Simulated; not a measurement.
**Geometry relaxation, with input and output: Hf$_{7}$TiO$_{16}$ (part 1 of 3)**

System: Hf$_{7}$TiO$_{16}$ (defect cell, 24 atoms in the cell).
Method: DFT PBE, scalar-relativistic, plane waves, PAW, no spin polarisation.

The structure derives from a Materials Project entry. It belongs to a series of runs on one base structure; here: Ti_Hf, charge +0, atoms relaxed at the host's cell.

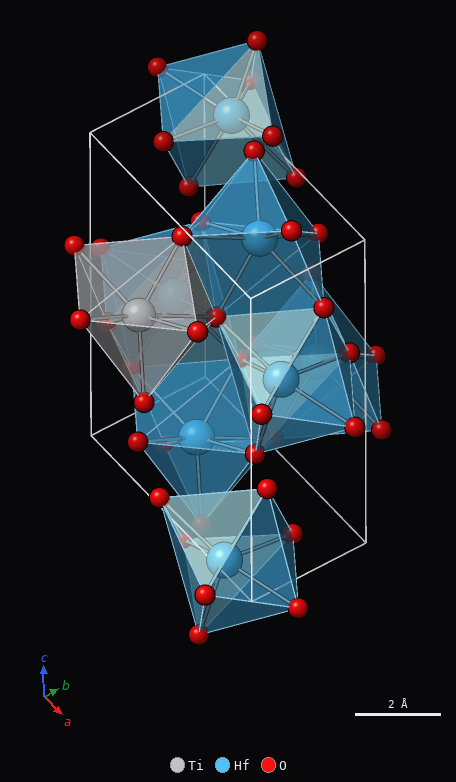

Figure 1. The starting structure (polyhedral view of the cell of the calculation, seen slightly off an axis; polyhedra are completed across the faces of the cell).

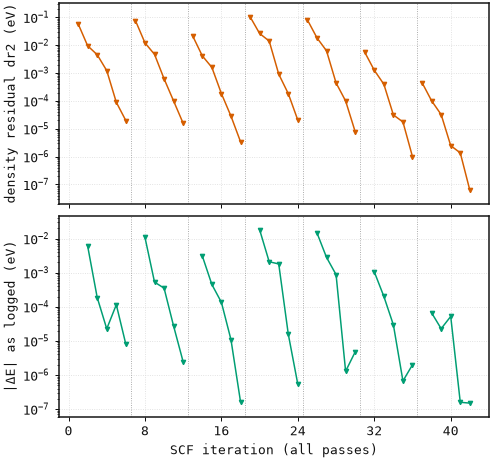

Figure 2. Convergence of the self-consistent field: density residual dr2 and size of the energy change against the SCF iteration. The dotted lines part the SCF passes of the relaxation: geometry steps, rejected trials and re-solves on a re-selected basis. The 7 passes take 6 iterations each, 42 in all.

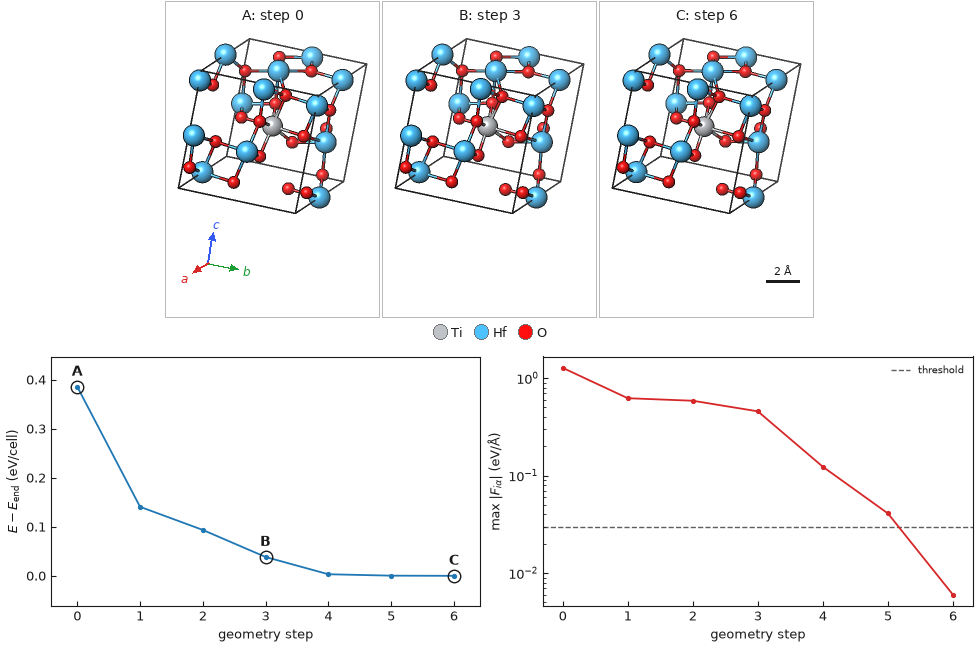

Figure 3. Frames of the relaxation (ball-and-stick view of the cell of the calculation (origin shifted), seen slightly off an axis) above the curves, on which the letters mark them (the first geometry is step 0 here and step 1 in the log).

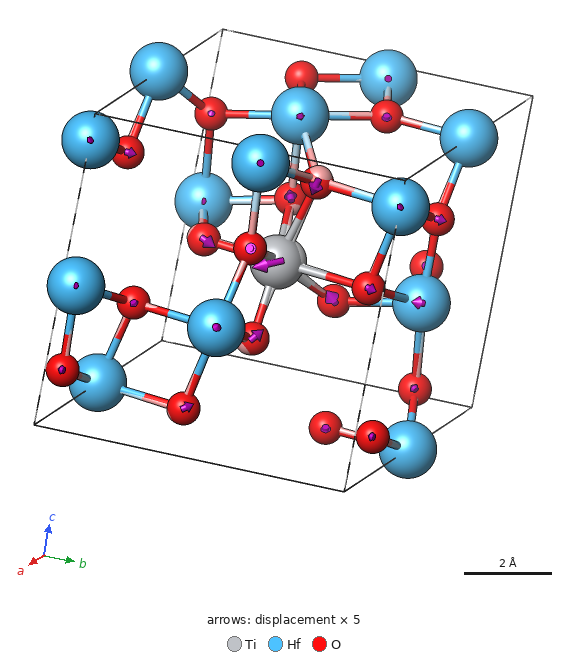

Figure 4. Start (faint) and end (solid) with the displacements as pink arrows, magnified 5 times (ball-and-stick view of the cell of the calculation (origin shifted), seen slightly off an axis). The atom that moves furthest is Ti1 (0.16 Å). Largest moves by element: Ti 0.16 Å, O 0.10 Å, Hf 0.07 Å. The cell doesn't change. Among the contacts that change: Ti1–O23 2.052 → 1.855 Å, Ti1–O22 2.071 → 1.905 Å, Ti1–O15 2.271 → 2.427 Å, Ti1–O17 2.150 → 2.009 Å. Among the angles that change: Ti1–O14–Hf8 101.5° → 97.0°, Ti1–O23–Hf8 109.8° → 114.0°, Ti1–O9–Hf3 106.4° → 110.3°. After 6 geometry steps the energy has fallen by 0.386 eV per cell of the calculation. The largest force component goes from 1.3 to 0.006 eV/Å. (Atoms are counted from 1 in the order of the input.)

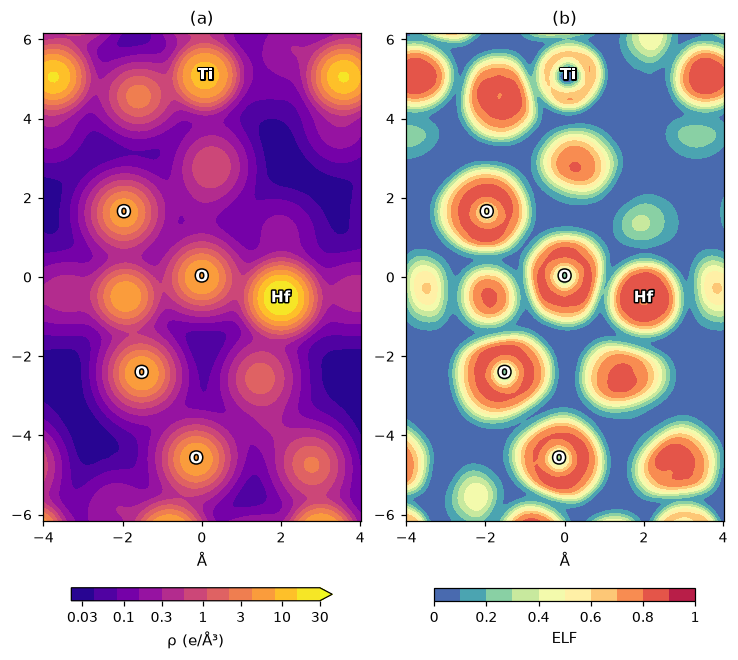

Figure 5. (a) valence electron density; (b) ELF on the (101) plane of the calculation cell. The section cuts through Ti, Hf and O sites. Hf–O (2.07 Å): ρ at the midpoint is about 0.8 e/Å³; the ELF peaks at about 0.85 in the valence shell of O, 0.6 Å from its nucleus, and drops to about 0.20 between the two atoms. Hf–O (2.07 Å): ρ is about 0.8 e/Å³ halfway; the ELF peaks at about 0.85 in the valence shell of O, 0.6 Å from its nucleus, and drops to about 0.20 between the two atoms. Away from the nuclei the density in this plane falls to 0.02 e/Å³ at its lowest. The strong features right at Ti and Hf lie inside the PAW spheres (semicore, d or f shells) and say nothing about bonding. The fields are those of the smooth PAW valence density.

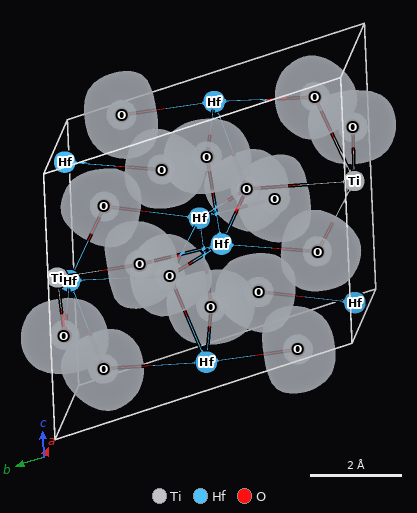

Figure 6. Isosurface of the electron localisation function at 0.65 (grey), seen at an oblique angle. Core shells and regions of very low density are left out. Sticks mark near contacts. The outline is the calculation cell. Profiles from the grid: Ti–O (1.86 Å): the ELF is about 0.25 at the midpoint. Hf–O (2.05 Å): the ELF peaks at about 0.85 in the valence shell of O, 0.6 Å from its nucleus, and drops to about 0.20 between the two atoms.

The input and output of the run follow.

Input
```yaml
crystal:
  lattice:
    - [-4.267798545, 0.0, -5.2715316583]
    - [5.1609176765, 5.2121208592, -0.0053572389]
    - [5.1609176765, -5.2121208592, -0.0053572389]
  atoms:
    - { symbol: Ti, position: [0.2916267773, 0.0122114455, 0.5551501697] }
    - { symbol: Hf, position: [0.2916267773, 0.5122114455, 0.0551501697] }
    - { symbol: Hf, position: [0.2083732227, 0.4448498303, 0.4877885545] }
    - { symbol: Hf, position: [0.2083732227, 0.9448498303, 0.9877885545] }
    - { symbol: Hf, position: [0.7083732227, 0.4877885545, 0.9448498303] }
    - { symbol: Hf, position: [0.7083732227, 0.9877885545, 0.4448498303] }
    - { symbol: Hf, position: [0.7916267773, 0.0551501697, 0.0122114455] }
    - { symbol: Hf, position: [0.7916267773, 0.5551501697, 0.5122114455] }
    - { symbol: O, position: [0.0233518822, 0.107661001, 0.3648745544] }
    - { symbol: O, position: [0.0233518822, 0.607661001, 0.8648745544] }
    - { symbol: O, position: [0.4766481178, 0.1351254456, 0.892338999] }
    - { symbol: O, position: [0.4766481178, 0.6351254456, 0.392338999] }
    - { symbol: O, position: [0.9766481178, 0.392338999, 0.1351254456] }
    - { symbol: O, position: [0.9766481178, 0.892338999, 0.6351254456] }
    - { symbol: O, position: [0.5233518822, 0.3648745544, 0.607661001] }
    - { symbol: O, position: [0.5233518822, 0.8648745544, 0.107661001] }
    - { symbol: O, position: [0.6515814774, 0.0236745154, 0.6950267364] }
    - { symbol: O, position: [0.6515814774, 0.5236745154, 0.1950267364] }
    - { symbol: O, position: [0.8484185226, 0.8049732636, 0.9763254846] }
    - { symbol: O, position: [0.8484185226, 0.3049732636, 0.4763254846] }
    - { symbol: O, position: [0.3484185226, 0.4763254846, 0.8049732636] }
    - { symbol: O, position: [0.3484185226, 0.9763254846, 0.3049732636] }
    - { symbol: O, position: [0.1515814774, 0.6950267364, 0.5236745154] }
    - { symbol: O, position: [0.1515814774, 0.1950267364, 0.0236745154] }
  host:
    lattice:
      - [5.1609176765, 0.0, -0.0053572389]
      - [0.0, 5.2121208592, 0.0]
      - [-0.8931191315, 0.0, 5.2768888972]
    atoms:
      - { symbol: Hf, position: [0.2757348378, 0.4570612758, 0.7083732227] }
      - { symbol: Hf, position: [0.7242651622, 0.9570612758, 0.7916267773] }
      - { symbol: Hf, position: [0.7242651622, 0.5429387242, 0.2916267773] }
      - { symbol: Hf, position: [0.2757348378, 0.0429387242, 0.2083732227] }
      - { symbol: O, position: [0.4491836733, 0.7427864466, 0.9766481178] }
      - { symbol: O, position: [0.5508163267, 0.2427864466, 0.5233518822] }
      - { symbol: O, position: [0.5508163267, 0.2572135534, 0.0233518822] }
      - { symbol: O, position: [0.4491836733, 0.7572135534, 0.4766481178] }
      - { symbol: O, position: [0.0671197744, 0.3286477791, 0.3484185226] }
      - { symbol: O, position: [0.9328802256, 0.8286477791, 0.1515814774] }
      - { symbol: O, position: [0.9328802256, 0.6713522209, 0.6515814774] }
      - { symbol: O, position: [0.0671197744, 0.1713522209, 0.8484185226] }
basis:
  ecutwfc: 420
  xc_grid: 2
kpoints:
  mp_grid: { grid: [2, 2, 2], shift: [0.5, 0.5, 0.5] }
hamiltonian:
  xc: pbe
scf:
  occupations: { method: gaussian, width: 0.02 }
output:
  forces: true
  stress: false
  eigenvalues: true
  charged_corrections: { defect_position: [0.29162678, 0.01221145, 0.55515017] }
  write_density: true
  write_potential: true
  elf: true
  volumetric_format: npy
relax:
  adjacent_minimum: "off"
  f_tol: 0.03
  max_steps: 40
```

Launch command:
```bash
dft run input.yaml --threads 8 --pin off --max-ram 16384MiB --backend cpu --events-out ev --progress --plain --runs-dir out
```

The program's output
```
Engine: dft, x86_64-unknown-linux-gnu
Pseudopotentials: kind: paw
Pseudopotential: Ti, paw, valence charge 12, recommended cutoff 420 eV (normal), Ti.paw
Pseudopotential: Hf, paw, valence charge 26, recommended cutoff 420 eV (normal), Hf.paw
Pseudopotential: O, paw, valence charge 6, recommended cutoff 420 eV (normal), O.paw
Functional definition: PBE
  parameter kappa = 0.804
  parameter beta = 0.06672455060314922
  exchange = pbe_x(kappa = kappa, mu = beta*pi^2/3)
  correlation = pbe_c(beta = beta)
Crystal: 24 atoms, lattice volume = 283.840 Å³
Basis set: ecut = 420 eV, 5549 PW (Γ), exchange–correlation on 96×100×100 points (8 copies of the dense FFT grid, shifted against one another)
Bands: 174, of which v1, the nominal top of the filled ones, is band 145 counted from 1 (144 counted from 0)
Symmetry: 1 space group operations
Space group: P1 (ITA 1), of the structure as read, at distance tolerance 6.6e-5 Å
k-points: 4 of 8 (time reversal used)
Non-local potential: Ti, projectors of the file, l = 0: 3, l = 1: 2, l = 2: 3, l = 3: 1
Non-local potential: Hf, projectors of the file, l = 0: 3, l = 1: 2, l = 2: 2, l = 3: 3
Non-local potential: O, projectors of the file, l = 0: 2, l = 1: 2, l = 2: 1
PAW form: soft (Blöchl's): semilocal exchange-correlation on the pseudo side does not see the compensation charge
PAW one-centre angular grid: Ti, 590 points (default); XC on 64 Gauss nodes
PAW one-centre angular grid: Hf, 590 points (default); XC on 64 Gauss nodes
PAW one-centre angular grid: O, 110 points (default); XC on 64 Gauss nodes
Initial density: superposition of atomic densities (neutral atoms: chi_scale 0, normalization atom), corrected by the library's trained network
Initial wavefunctions: pseudopotential atomic-orbital guess
Functional: x = pbe(κ = 0.804, μ = 0.2195149727645171), c = pbe(β = 0.06672455060314922)
SCF iter   1: F=—  HF=-121669.664144 eV  |F-HF|=—  |Δ(HF+E_count)|=         —  Δρ=4.35e-3  dr2=5.91e-2  ethr=1.77e-3  ⟨swp⟩=4.8  Hψ=2077  notcnv=0  defer=72
preconditioner: auto → Resta (q_TF=auto, 2.738 Å⁻¹)  ε∞=5.4  [insulator: Δε(μ)=2.420 eV  Ē_g=17.438 eV  σ=0.020 eV  W_gap=1.00  n_scr=100 (ndim 8)  ℏωp=36.5 eV  f_vac=0.077  D(μ)=0.00/eV (n_scr^D=0)  ε∞_Penn≈5.4]
SCF iter   2: F=—  HF=-121669.658100 eV  |F-HF|=—  |Δ(HF+E_count)|=   6.04e-3  Δρ=2.33e-3  dr2=9.51e-3  ethr=2.04e-5  ⟨swp⟩=3.0  Hψ=1396  notcnv=0  defer=96
SCF iter   3: F=—  HF=-121669.658287 eV  |F-HF|=—  |Δ(HF+E_count)|=   1.87e-4  Δρ=1.29e-3  dr2=4.55e-3  ethr=3.28e-6  ⟨swp⟩=2.0  Hψ=1172  notcnv=0  defer=96
SCF iter   4: F=—  HF=-121669.658265 eV  |F-HF|=—  |Δ(HF+E_count)|=   2.26e-5  Δρ=5.69e-4  dr2=1.22e-3  ethr=1.57e-6  ⟨swp⟩=2.0  Hψ=1168  notcnv=0  defer=96
SCF iter   5: F=—  HF=-121669.658150 eV  |F-HF|=—  |Δ(HF+E_count)|=   1.15e-4  Δρ=1.88e-4  dr2=8.92e-5  ethr=4.20e-7  ⟨swp⟩=2.0  Hψ=1168  notcnv=0  defer=96
SCF iter   6: F=-121669.658153 eV  HF=-121669.658158 eV  |F-HF|=4.86e-6  |Δ(HF+E_count)|=   7.93e-6  Δρ=8.69e-5  dr2=1.96e-5  ethr=7.76e-9  ⟨swp⟩=16.0  Hψ=7212  notcnv=0
SCF 1 converged in 6 iterations: F = -121669.658153 eV  dr2 = 1.96e-5
  greatest PAW one-centre occupation: 0.999 electrons in one spin orbital (limit 2), on the Ti atom at site 0 (counted from 0), in its partial waves of l = 0
relax step   1: F+E_penalty+E_count = -121669.65815302 eV  Δ(F+E_penalty+E_count) = +0.000e0 eV  max|allowed force component| = 1.274e0 eV/Å  Δτ_max = 0.0000 Å  (6 SCF iters, dr2 threshold 2.25e-5 eV, accepted)
Initial density: handed on by an earlier stage of this run
Initial wavefunctions: those handed on with the density
iter 1 solved again at ethr=2.70e-5 eV; its pass at ethr=3.10e-3 eV (dr2=7.82e-2 eV) is discarded
SCF iter   1: F=—  HF=-121669.914750 eV  |F-HF|=—  |Δ(HF+E_count)|=         —  Δρ=6.41e-3  dr2=7.68e-2  ethr=2.70e-5  ⟨swp⟩=2.0  Hψ=1988  notcnv=0  defer=95
preconditioner: auto → Resta (q_TF=auto, 2.738 Å⁻¹)  ε∞=5.4  [insulator: Δε(μ)=2.607 eV  Ē_g=17.464 eV  σ=0.020 eV  W_gap=1.00  n_scr=100 (ndim 8)  ℏωp=36.5 eV  f_vac=0.079  D(μ)=0.00/eV (n_scr^D=0)  ε∞_Penn≈5.4]
SCF iter   2: F=—  HF=-121669.903903 eV  |F-HF|=—  |Δ(HF+E_count)|=   1.08e-2  Δρ=3.16e-3  dr2=1.21e-2  ethr=2.65e-5  ⟨swp⟩=3.2  Hψ=890  notcnv=0  defer=95
SCF iter   3: F=—  HF=-121669.903374 eV  |F-HF|=—  |Δ(HF+E_count)|=   5.29e-4  Δρ=1.34e-3  dr2=4.68e-3  ethr=4.17e-6  ⟨swp⟩=2.0  Hψ=1269  notcnv=0  defer=95
SCF iter   4: F=—  HF=-121669.903023 eV  |F-HF|=—  |Δ(HF+E_count)|=   3.51e-4  Δρ=4.87e-4  dr2=6.21e-4  ethr=1.61e-6  ⟨swp⟩=2.2  Hψ=1171  notcnv=0  defer=95
SCF iter   5: F=—  HF=-121669.902996 eV  |F-HF|=—  |Δ(HF+E_count)|=   2.70e-5  Δρ=1.75e-4  dr2=9.87e-5  ethr=3.45e-8  ⟨swp⟩=15.5  Hψ=6555  notcnv=0
SCF iter   6: F=-121669.902995 eV  HF=-121669.902998 eV  |F-HF|=2.87e-6  |Δ(HF+E_count)|=   2.41e-6  Δρ=7.26e-5  dr2=1.56e-5  ethr=3.40e-8  ⟨swp⟩=12.2  Hψ=6868  notcnv=0
SCF 2 converged in 6 iterations: F = -121669.902995 eV  dr2 = 1.56e-5
relax step   2: F+E_penalty+E_count = -121669.90299527 eV  Δ(F+E_penalty+E_count) = -2.448e-1 eV  max|allowed force component| = 6.220e-1 eV/Å  Δτ_max = 0.0661 Å  (6 SCF iters, dr2 threshold 1.00e-4 eV, accepted)
```

Time and hardware: the PBE relaxation behind this (24 atoms in its input) took 19 s of wall time on 8 threads of Intel Xeon 6975P-C (Granite Rapids), with a peak memory of 1.3 GiB. The machine was shared, so the time is rough. The program was a development build.
